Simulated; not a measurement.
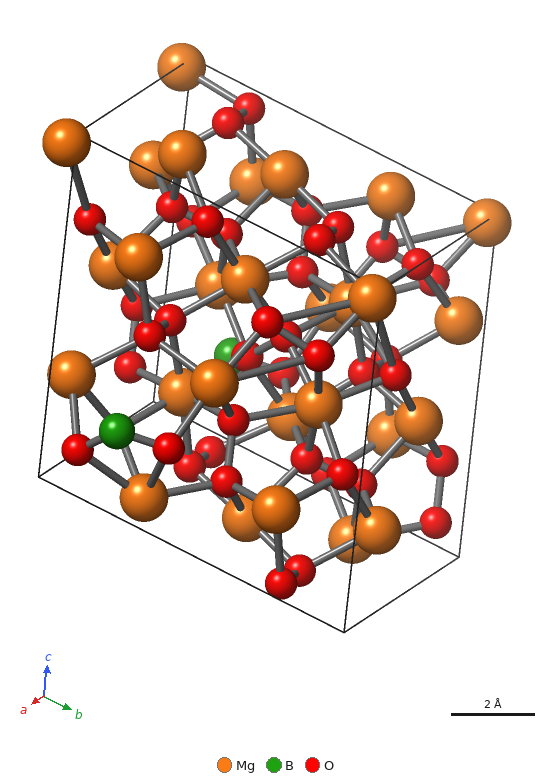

**Figure 1.** The structure (ball-and-stick view of the cell of the calculation, seen slightly off an axis). An atom can appear more than once, as a periodic image.

## Mg₁₆BO₃₁ (charge −1): single-point calculation (part 1 of 2)

The run: single-point calculation of Mg₁₆BO₃₁ (defect cell, 48 atoms in the cell, total charge −1). Method and program: DFT PBE, scalar-relativistic, plane waves, PAW, spin-polarised.

The structure derives from a Materials Project entry.

The program's output
```
Engine: dft, x86_64-unknown-linux-gnu
Pseudopotentials: kind: paw
Pseudopotential: Mg, paw, valence charge 10, recommended cutoff 420 eV (normal), Mg.paw
Pseudopotential: B, paw, valence charge 3, recommended cutoff 420 eV (normal), B.paw
Pseudopotential: O, paw, valence charge 6, recommended cutoff 420 eV (normal), O.paw
Functional definition: PBE
  parameter kappa = 0.804
  parameter beta = 0.06672455060314922
  exchange = pbe_x(kappa = kappa, mu = beta*pi^2/3)
  correlation = pbe_c(beta = beta)
Crystal: 48 atoms, lattice volume = 450.326 Å³
Basis set: ecut = 420 eV, 8781 PW (Γ), exchange–correlation on 120×120×120 points (8 copies of the dense FFT grid, shifted against one another)
Bands: 224, of which v1, the nominal top of the filled ones, is band 175 counted from 1 (174 counted from 0)
Symmetry: 1 space group operations
Space group: P1 (ITA 1), of the structure as read, at distance tolerance 7.7e-5 Å
Magnetic group: BNS 1.1 (UNI 1), of the structure as read, at distance tolerance 7.7e-5 Å
k-points: 8
Non-local potential: Mg, projectors of the file, l = 0: 3, l = 1: 2, l = 2: 1
Non-local potential: B, projectors of the file, l = 0: 2, l = 1: 2, l = 2: 1
Non-local potential: O, projectors of the file, l = 0: 2, l = 1: 2, l = 2: 1
PAW form: soft (Blöchl's): semilocal exchange-correlation on the pseudo side does not see the compensation charge
PAW one-centre angular grid: Mg, 110 points (default); XC on 64 Gauss nodes
PAW one-centre angular grid: B, 110 points (default); XC on 64 Gauss nodes
PAW one-centre angular grid: O, 110 points (default); XC on 64 Gauss nodes
Initial density: superposition of atomic densities (chi_scale 0.1, normalization cell, long waves kept (reshape's long-wave potential 0.22 eV rms))
Starting moments: Σ|m| = 0.81 μB on 6 of 48 sites
Initial wavefunctions: pseudopotential atomic-orbital guess
Functional: x = pbe(κ = 0.804, μ = 0.2195149727645171), c = pbe(β = 0.06672455060314922)
SCF iter   1: F=—  HF=-48540.141096 eV  |F-HF|=—  |Δ(HF+E_count)|=         —  Δρ=7.21e-2 (↑6.86e-2 ↓7.21e-2)  dr2=5.44e1  dr2_m=2.69e-1  M=0.000 μB ∫|m|=0.055 μB  β_m=0.30  ethr=3.10e-3  ⟨swp⟩=6.0  Hψ=13434  notcnv=0  defer=55
preconditioner: auto → Resta (q_TF=auto, 2.616 Å⁻¹)  ε∞=3.8  [insulator: Δε(μ)=2.757 eV  Ē_g=15.631 eV  σ=0.050 eV  W_gap=1.00  n_scr=140 (ndim 8)  ℏωp=26.1 eV  f_vac=0.000  D(μ)=0.00/eV (n_scr^D=0)  ε∞_Penn≈3.8]
spin=Collinear: Resta preconditioning applied to the charge; magnetization (m = ρ↑ − ρ↓) channel mixes plain (no charge-response kernel on spin).
SCF iter   2: F=—  HF=-48528.917121 eV  |F-HF|=—  |Δ(HF+E_count)|=    1.12e1  Δρ=4.95e-2 (↑4.72e-2 ↓4.95e-2)  dr2=2.43e1  dr2_m=1.33e-1  M=0.000 μB ∫|m|=0.042 μB  β_m=0.30  ethr=3.10e-3  ⟨swp⟩=2.0  Hψ=5509  notcnv=0  defer=683
SCF iter   3: F=—  HF=-48521.292417 eV  |F-HF|=—  |Δ(HF+E_count)|=    7.62e0  Δρ=1.56e-2 (↑1.53e-2 ↓1.56e-2)  dr2=2.44e0  dr2_m=6.62e-2  M=0.000 μB ∫|m|=0.040 μB  β_m=0.30  ethr=3.10e-3  ⟨swp⟩=2.8  Hψ=6802  notcnv=0  defer=692
SCF iter   4: F=—  HF=-48520.850024 eV  |F-HF|=—  |Δ(HF+E_count)|=   4.42e-1  Δρ=6.14e-3 (↑5.61e-3 ↓6.14e-3)  dr2=4.61e-1  dr2_m=3.31e-2  M=0.000 μB ∫|m|=0.029 μB  β_m=0.30  ethr=6.96e-4  ⟨swp⟩=2.4  Hψ=5754  notcnv=0  defer=688
SCF iter   5: F=—  HF=-48520.821487 eV  |F-HF|=—  |Δ(HF+E_count)|=   2.85e-2  Δρ=4.06e-3 (↑4.06e-3 ↓3.88e-3)  dr2=1.34e-1  dr2_m=1.65e-2  M=0.000 μB ∫|m|=0.027 μB  β_m=0.30  ethr=1.32e-4  ⟨swp⟩=2.6  Hψ=4069  notcnv=0  defer=688
SCF iter   6: F=—  HF=-48520.826657 eV  |F-HF|=—  |Δ(HF+E_count)|=   5.17e-3  Δρ=2.01e-3 (↑1.97e-3 ↓2.01e-3)  dr2=1.81e-2  dr2_m=8.29e-3  M=0.000 μB ∫|m|=0.017 μB  β_m=0.30  ethr=3.84e-5  ⟨swp⟩=2.1  Hψ=5950  notcnv=0  defer=688
Mixer restart at iter 6: flushing history
spin-set hold released at iteration 6 (site moments contracting): the magnetisation degrees of freedom join the quasi-Newton model from the next iteration; the mixer history was flushed
SCF iter   7: F=—  HF=-48520.828624 eV  |F-HF|=—  |Δ(HF+E_count)|=   1.97e-3  Δρ=1.39e-3 (↑1.39e-3 ↓1.39e-3)  dr2=9.04e-3  dr2_m=4.16e-3  M=0.000 μB ∫|m|=0.014 μB  β_m=0.63  ethr=5.16e-6  ⟨swp⟩=1.1  Hψ=3974  notcnv=0  defer=688
SCF iter   8: F=—  HF=-48520.833512 eV  |F-HF|=—  |Δ(HF+E_count)|=   4.89e-3  Δρ=2.93e-4 (↑2.81e-4 ↓2.93e-4)  dr2=1.17e-3  dr2_m=2.69e-5  M=0.000 μB ∫|m|=0.004 μB  β_m=0.64  ethr=2.58e-6  ⟨swp⟩=2.0  Hψ=4760  notcnv=0  defer=688
SCF iter   9: F=—  HF=-48520.833833 eV  |F-HF|=—  |Δ(HF+E_count)|=   3.21e-4  Δρ=1.07e-4 (↑1.07e-4 ↓1.03e-4)  dr2=2.03e-4  dr2_m=4.07e-6  M=0.000 μB ∫|m|=0.001 μB  β_m=0.70  ethr=3.35e-7  ⟨swp⟩=2.0  Hψ=4444  notcnv=0  defer=688
SCF iter  10: F=—  HF=-48520.833908 eV  |F-HF|=—  |Δ(HF+E_count)|=   7.50e-5  Δρ=5.45e-5 (↑5.45e-5 ↓5.20e-5)  dr2=4.02e-5  dr2_m=1.20e-6  M=0.000 μB ∫|m|=0.001 μB  β_m=0.74  ethr=5.80e-8  ⟨swp⟩=2.0  Hψ=4464  notcnv=0  defer=688
SCF iter  11: F=—  HF=-48520.834569 eV  |F-HF|=—  |Δ(HF+E_count)|=   6.61e-4  Δρ=1.59e-5 (↑1.56e-5 ↓1.59e-5)  dr2=3.73e-6  dr2_m=1.66e-8  M=0.000 μB ∫|m|=0.000 μB  β_m=0.65  ethr=1.15e-8  ⟨swp⟩=2.0  Hψ=4695  notcnv=0  defer=688
SCF iter  12: F=—  HF=-48520.834568 eV  |F-HF|=—  |Δ(HF+E_count)|=   4.86e-7  Δρ=3.75e-6 (↑3.75e-6 ↓3.44e-6)  dr2=1.67e-7  dr2_m=2.95e-9  M=0.000 μB ∫|m|=0.000 μB  β_m=0.67  ethr=1.07e-9  ⟨swp⟩=2.0  Hψ=4623  notcnv=0  defer=688
SCF iter  13: F=—  HF=-48520.834568 eV  |F-HF|=—  |Δ(HF+E_count)|=   5.44e-8  Δρ=1.63e-6 (↑1.55e-6 ↓1.63e-6)  dr2=3.58e-8  dr2_m=6.81e-10  M=0.000 μB ∫|m|=0.000 μB  β_m=0.70  ethr=2.86e-11  ⟨swp⟩=13.4  Hψ=19293  notcnv=0
SCF iter  14: F=-48520.834568 eV  HF=-48520.834568 eV  |F-HF|=5.82e-11  |Δ(HF+E_count)|=   1.54e-8  Δρ=7.70e-7 (↑7.70e-7 ↓7.05e-7)  dr2=8.01e-9  dr2_m=1.24e-10  M=0.000 μB ∫|m|=0.000 μB  ethr=1.02e-11  ⟨swp⟩=3.1  Hψ=8097  notcnv=0
SCF 1 converged in 14 iterations: F = -48520.834568 eV  dr2 = 8.01e-9
  greatest PAW one-centre occupation: 1.000 electrons in one spin orbital (limit 2), on the Mg atom at site 13 (counted from 0), in its partial waves of l = 0
```

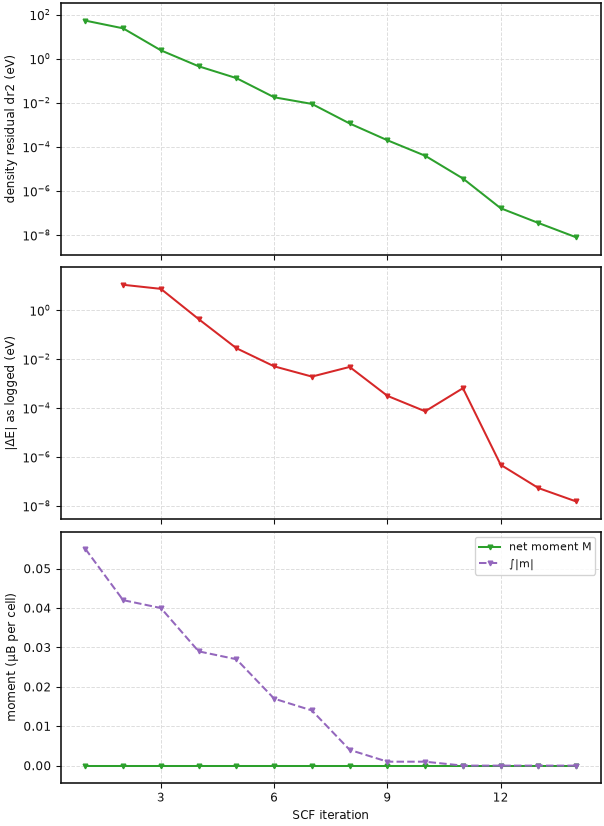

**Figure 2.** Convergence of the self-consistent field: density residual dr2, size of the energy change and magnetic moment against the SCF iteration. The residual falls at every step. The net moment stays at 0.0 μB per cell, and ∫|m| falls to zero.

```
WARN: the starting moments were not kept: the SCF closed with an absolute magnetisation of 2.4e-5 μB, where they sum to 0.81 μB in size (6 sites). That is at most 0.1 of that sum. Measured as dr2_m measures the in/out step, that magnetisation stands 5.4e-11 eV from none, at or under the dr2_threshold of 1.0e-7 eV: it is no larger than a step whose dr2_m would equal this threshold. The system may hold no moment; this SCF shows only that its start led to no more than that. To try another start: raise the starting moments (crystal.atoms[].spin, magnetization.per_species, magnetization.initial_magnetization, or on a non-collinear deck that types none of these the spinor_matrix: blocks that start its atoms; where the total moment is fixed, keep their sum and leave initial_magnetization as it is; typed ones take the place of any that the run laid by itself, positive ones on a crystal's lanthanoids without a Hubbard term where scf.initial_density.shell_occupations: [] is typed) or, if the notice of its spin-set hold's release reads "site moments contracting" or "site moments show no strong build", lengthen the hold (scf.mixing.spin_hold: { on: { confirm: 4 } }). Each may lead to a state that holds a moment. A second SCF, from the converged charge density, with the starting moments and any scf.initial_density.shell_occupations laid on it anew, would have followed, and was not run: the deck does not ask for one (magnetization.retry_lost_moments is false, the default). To let it run, set magnetization.retry_lost_moments: true and run the deck again, where that key's refused combinations let it; where memory then withholds it, that run's warning says so.
SCF converged after 14 iterations
Magnetization: 0.0000 μB (175.0000 up, 175.0000 down)
Absolute magnetization: 0.0000 μB (∫|ρ↑−ρ↓|, with the PAW one-centre terms)
Spin contamination: 0.0000 ħ² per cell (⟨S²⟩ above its minimum at these occupations)
Per-site moments (μB) at R_I (Å): [(-4.778840450970153e-9, 0.8335489879001642), (-1.5186469874131866e-8, 0.8559840479277574), (-1.920427228547657e-8, 0.8532833974632097), (1.2965507876815251e-8, 0.8424063256010197), (4.1928118063499765e-8, 0.8453970554326189), (-1.1239467668692174e-8, 0.8397684202750599), (2.5531614248471274e-8, 0.8290026994891005), (3.0337348029626234e-10, 0.8399290332647871), (-6.966322387033151e-8, 0.8252688579061487), (-1.3548019201673372e-9, 0.8245760546835955), (-8.679876713105995e-9, 0.8273358173339778), (1.4327472676950847e-8, 0.837054921534909), (-4.441206895020126e-8, 0.7913689651046812), (-6.2979551561892624e-9, 0.8330254523155723), (1.438366908264538e-9, 0.8383915337865498), (6.016415835726754e-10, 0.8150256740452678), (6.317015430787687e-7, 0.5432521886353102), (1.3496547961509734e-8, 0.6138933250673774), (9.083294810473654e-8, 0.6128141434316028), (-2.4281119844957497e-8, 0.6129347885514309), (1.40163079435065e-7, 0.615687233151428), (2.3061056853943952e-7, 0.6157317340154239), (-6.967034389326194e-7, 0.621088893608625), (2.365138321724451e-8, 0.6129736842314516), (1.9292092848739402e-7, 0.6165400534778488), (3.518225680662874e-8, 0.6155878397517243), (2.433820874885575e-7, 0.8399290332647871), (3.709253146809506e-7, 0.6166517528673118), (1.2797560509537814e-7, 0.6149806889408692), (4.28040621383561e-8, 0.6148393187837615), (2.8267465442499203e-7, 0.616725572842867), (-2.2907867707521058e-6, 0.6209034305113343), (3.106698221854914e-7, 0.6209034305113343), (2.5048431851344723e-7, 0.616725572842867), (-4.118595847632565e-8, 0.6148393187837615), (3.2369835768091794e-8, 0.6149806889408692), (2.8034087259379823e-7, 0.6165400534778488), (3.379154782886074e-9, 0.6155878397517243), (-2.5771475480398846e-7, 0.5432521886353102), (-8.479074023095451e-8, 0.6166517528673118), (-1.6957703733588765e-7, 0.615687233151428), (1.671719131782903e-7, 0.6157317340154239), (4.2291749703917067e-7, 0.621088893608625), (-6.366929482815961e-9, 0.6129736842314516), (-1.586729618827559e-7, 0.5439260791869085), (1.2261572196433005e-7, 0.6138933250673774), (9.340609280379256e-8, 0.6128141434316028), (1.4451380345512729e-7, 0.6129347885514309)]
Free energy (F): -48520.834568 eV
Harris-Foulkes:  -48520.834568 eV  (|F-HF|=5.82e-11)
Internal energy: -48520.834568 eV  (E = F + TS)
E sigma→0 (E₀):  -48520.834568 eV
Fermi energy:    10.376081 eV
--- Per-component energies (eV) ---
  E_band       = -5231.298918
  E_kinetic    = 6757.795432
  E_local      = -32121.121245  (includes V_loc(G=0)·N_el)
  E_nonlocal   = 3033.708916
  E_hartree    = 11112.029496
  E_xc         = -2812.991753
  E_vxc        = -3594.579517  (∫ρ·V_xc dr)
  E_paw        = -9644.073376  (= ΣΔE_a)
  E_vpaw       = -1531.238930  (= ΣTr[D̂ρ^β])
  E_aug_tail   = 0.076432  (compensation charges beyond the density's cutoff)
  E_ewald      = -24846.258471
  E_smearing   = -0.000000  (= −TS)
  E_closure    = -0.000000  (closes the sum)
  E_deformation_potential = -15.782609  (in the stress; not in F)
  Σ components = -48520.834568   (vs F -48520.834568, Δ=0.00e0)
--- Forces (eV/Å), atoms counted from 1 ---
  atom   1  Mg     0.22345715     0.00506671    -0.17154507
  atom   2  Mg     0.07502722    -0.02226481     0.09406574
  atom   3  Mg    -0.09441948    -0.04176788     0.06536780
  atom   4  Mg    -0.12248621     0.13991102     0.04470599
  atom   5  Mg    -0.11006203     0.59950077    -0.03314568
  atom   6  Mg    -0.01543012    -0.00280743     0.00426431
  atom   7  Mg    -0.16388663    -1.46918467     0.02816354
  atom   8  Mg     0.08822800     0.06259776    -0.14109247
  atom   9  Mg     0.03923222     0.25321556     0.90783696
  atom  10  Mg    -0.07498585     0.22218593    -0.71238777
  atom  11  Mg     0.06413845    -0.05151683     0.00770421
  atom  12  Mg    -0.06800726    -0.25177999     0.01894340
  atom  13  Mg     0.80317796     0.08437078    -0.07609153
  atom  14  Mg    -0.01431136    -0.07385077    -0.05051534
  atom  15  Mg     0.03352882    -0.06023425     0.13218733
  atom  16  Mg    -0.69857442     0.13630112    -0.07769922
  atom  17  B     -0.01727274     3.56626233    -0.46585970
  atom  18  O     -0.07085499     0.04064091    -0.02028711
  atom  19  O     -0.01855657     0.04544458    -0.04621199
  atom  20  O     -0.04076936     0.11323808    -0.08316416
  atom  21  O     -0.06558615    -0.30746947     0.04982009
  atom  22  O     -0.06887535     0.06274670    -0.13954490
  atom  23  O      0.77669674    -0.47519746    -0.72036492
  atom  24  O      0.10511798    -0.00848511     0.04997275
  atom  25  O     -0.25018028     0.17397227    -0.07859782
  atom  26  O      0.10647434    -0.15712779     0.01032364
  atom  27  O     -0.16980994    -0.24578192     0.11722687
  atom  28  O      0.28318294     0.10436070     0.34789594
  atom  29  O      0.22768871    -0.09596473    -0.11619498
  atom  30  O      0.03491987    -0.07447250     0.12198721
  atom  31  O     -0.04113982     0.31000790    -0.33947846
  atom  32  O      0.71314509     1.05947879     1.20942536
  atom  33  O     -0.46316509    -0.68151917    -0.70223869
  atom  34  O     -0.01547566     0.22247006    -0.22750756
  atom  35  O     -0.00869811    -0.14037910     0.08360196
  atom  36  O     -0.06114071    -0.11571679    -0.12316091
  atom  37  O     -0.41052717     0.31113186    -0.08404117
  atom  38  O      0.05045905    -0.05740737     0.04060694
  atom  39  O     -0.69712033    -2.20862570    -0.29258643
  atom  40  O      0.33073126     0.26476355    -0.12239200
  atom  41  O     -0.29718050     0.12470203     0.30736091
  atom  42  O     -0.07015066     0.10101025    -0.12354650
  atom  43  O     -0.54669692     0.38576750     0.46963367
  atom  44  O      0.06598924    -0.01112915     0.09730788
  atom  45  O      0.51562873    -1.77276340     0.55137871
  atom  46  O      0.02421727    -0.07221118     0.02376787
  atom  47  O      0.09044719     0.05750784    -0.00035692
  atom  48  O      0.02381794    -0.04905407     0.16447363
  max |Σ_I F_I| component: 5.76e-5 eV/Å
--- Band table (eV; the first three rows and the last of 16) ---
  k-point 0 ↑: bands = ["-66.1334", "-66.0736", "-65.8712", "-65.8689", "-65.8529", "-65.8475", "-65.7597", "-65.7434", "-65.7115", "-65.6983", "-65.6338", "-65.6091", "-65.5989", "-65.5799", "-65.5414", "-65.1262", "-32.9266", "-32.8802", "-32.8699", "-32.8454", "-32.8354", "-32.8209", "-32.6558", "-32.6427", "-32.6347", "-32.6315", "-32.6285", "-32.6249", "-32.6219", "-32.6170", "-32.6145", "-32.6104", "-32.6001", "-32.5944", "-32.5254", "-32.5229", "-32.5212", "-32.5155", "-32.5004", "-32.4958",
      "-32.4912", "-32.4806", "-32.4687", "-32.4647", "-32.4594", "-32.4436", "-32.4191", "-32.4018", "-32.3934", "-32.3808", "-32.3744", "-32.3709", "-32.3655", "-32.3596", "-32.3455", "-32.3447", "-32.3385", "-32.3115", "-32.3085", "-32.3047", "-32.2949", "-31.9017", "-31.8961", "-31.8620", "-14.2684", "-14.0611", "-13.9604", "-13.6548", "-13.5862", "-13.5330", "-13.4839", "-13.4533", "-13.3629", "-13.3555", "-13.2017", "-13.1376", "-13.0493", "-12.9040", "-11.7966", "-10.6332",
      "-8.2778", "-8.1065", "-8.0769", "-7.9391", "-7.7530", "-7.7238", "-7.6531", "-7.6421", "-7.6050", "-7.5994", "-7.5190", "-7.4620", "-7.3845", "-7.3106", "-7.1851", "0.5361", "0.5484", "0.6420", "0.6827", "0.7290", "0.7698", "0.8010", "0.8616", "0.9420", "0.9722", "1.0544", "1.2511", "1.3314", "1.4570", "1.6105", "1.7420", "1.8239", "1.9132", "2.1082", "2.3124", "2.3788", "2.4296", "2.4707", "2.4975", "2.5720",
      "2.6482", "2.7095", "2.7272", "2.7950", "2.8305", "2.8690", "2.8839", "3.0085", "3.1364", "3.1628", "3.2193", "3.2793", "3.3376", "3.4280", "3.4649", "3.4979", "3.6479", "3.6562", "3.7634", "3.8654", "4.1288", "4.4008", "5.1737", "5.2340", "5.4465", "5.5702", "5.6892", "5.8868", "6.0716", "6.0812", "6.1256", "6.2455", "6.3081", "6.3254", "6.3583", "6.3896", "6.4150", "6.4232", "6.4554", "6.4910",
      "6.5349", "6.5532", "6.5898", "6.6214", "6.6743", "6.6928", "6.7050", "6.7574", "6.7814", "6.8341", "6.8908", "6.9898", "7.0797", "7.1238", "9.8636", "10.9901", "11.0726", "11.2004", "11.2471", "11.2711", "11.3222", "11.3409", "11.3739", "11.3853", "11.4818", "11.5469", "11.6558", "11.7773", "11.8906", "13.5919", "13.8428", "15.3022", "15.9310", "16.0499", "16.1845", "16.4005", "16.4799", "16.5061", "16.5653", "16.7855",
      "16.8223", "16.9452", "17.0220", "17.3785", "17.5510", "18.0412", "18.1123", "18.2261", "18.5070", "18.5470", "18.7657", "18.8321", "18.8450", "18.9138", "18.9585", "19.0393", "19.1118", "19.2077", "19.2685", "19.3329", "19.4321", "19.5016", "19.7610", "19.8452"]
```

The run behind this (48 atoms in its input) took 1.8 min on 4 threads of Intel Xeon 6975P-C (Granite Rapids), with a peak memory of 2.8 GiB. Command: `dft run input.yaml --threads 4 --pin off --max-ram 10240MiB --backend cpu --events-out ev --progress --plain --runs-dir out`. The host was shared with other jobs. The program was a development build.
